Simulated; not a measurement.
# SnTe (Fm-3m): pressure against volume, fitted and tested on a withheld row

The database entry behind the starting cell differs from later determinations by our own check (about 0.3 % short), so it need not match the best structure at ambient conditions.

System: SnTe (Fm-3m), 1 Sn and 1 Te in the cell. From the study “SnTe (Fm-3m): zone-centre modes under pressure”.

Method: DFT LDA, scalar-relativistic, plane waves, PAW; PAW set soft_1. Settings shared by all rows: cutoff 420 eV, Gaussian occupations, smearing width 0.01 eV. At volume ratio 1.06 the gap on the mesh is under 0.05 eV, where mesh and smearing no longer suit, so this member is left out. Spin-orbit coupling is left out, which can matter for the heavy elements here. The PAW files were made for PBE; the program adapts parts of them to the functional of the run, but their partial waves stay those of PBE, an approximation that was not tested in this session. Only the zone centre was solved, so an instability at another wavevector cannot show here.

Each row is one cell with its response, relaxed at fixed volume as far as symmetry leaves anything free; energies are extrapolated to zero smearing, and E0 is that at rest; imaginary frequencies occur in the series; members with a gap under 0.05 eV are left out; shape and atoms are relaxed in each cell where symmetry leaves them free.

The table, with one value held back:

```csv
volume (Å³/atom),pressure (GPa)
27.278,6.750
27.884,5.085
28.49,?
29.096,2.263
29.702,1.070
30.005,0.520
30.308,0.000
30.915,-0.959
31.521,-1.818
```

**Question.** Choose a law, fit it, and give the withheld pressure (volume = 28.49 Å³/atom).

**Law.** The bulk modulus is B = −dP/d ln V, and it changes with volume, so the pressure is fitted as a parabola in u = ln(V/29.702). In symbols, P = c0 + c1 u + c2 u², with pressure in GPa.

**Fit.** Least squares on 8 rows gives c0 = 1.06801, c1 = -55.8657 and c2 = 126.116.

```csv
volume (Å³/atom),u,computed,fit,computed − fit
27.278,-0.085134,6.750,6.7381,0.0119
27.884,-0.063161,5.085,5.0997,-0.0147
29.096,-0.020614,2.263,2.2732,-0.0102
29.702,0,1.070,1.0680,0.0020
30.005,0.01015,0.520,0.5140,0.0060
30.308,0.020197,0.000,-0.0089,0.0089
30.915,0.040027,-0.959,-0.9661,0.0071
31.521,0.05944,-1.818,-1.8070,-0.0110
```

At V = 29.702, where u = 0, the slope gives B = −dP/d ln V = 55.9 GPa. The fit crosses zero pressure at u = 0.02, V = 30.3 Å³/atom.

**Prediction.** At volume = 28.49 Å³/atom, u = -0.041661, so the law predicts 3.6143 GPa. The computed value is 3.596 GPa, 0.0183 below the prediction (0.5 % of it). The row lies between fitted rows, so this is an interpolation. The miss is 1.9 times the rms residual of the fit, 0.0097.

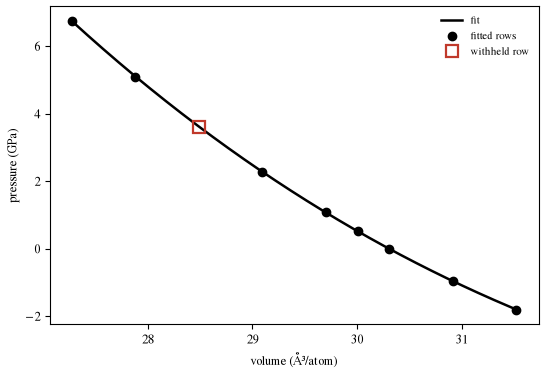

The rows, the fitted law and the withheld row.

Wall times in the study that this comes from, which may hold more runs than are used here (LDA, SnTe, 2 atoms, cutoff 420 eV), all on 4 threads of Arm Neoverse N1, shared host:

| run | k-mesh | runs | wall time |
| --- | --- | --- | --- |
| cell relaxation | 10×10×10 | 1 | 6.3 s |
| cell relaxation | 12×12×12 | 1 | 9.3 s |
| DFPT phonons | 12×12×12 | 9 | 19 to 23 s each |
| SCF | 12×12×12 | 8 | 1.8 to 2.1 s each |

[Logs are printed without paths, hosts, clocks, repeated set-up lines and the standing remarks that a program may print on its own settings, such as how far it seeks lower states.]

[Hosts, paths, dates, database ids (printed as entryN), source tags and the programs' standing remarks are cut or masked in the printed files.]
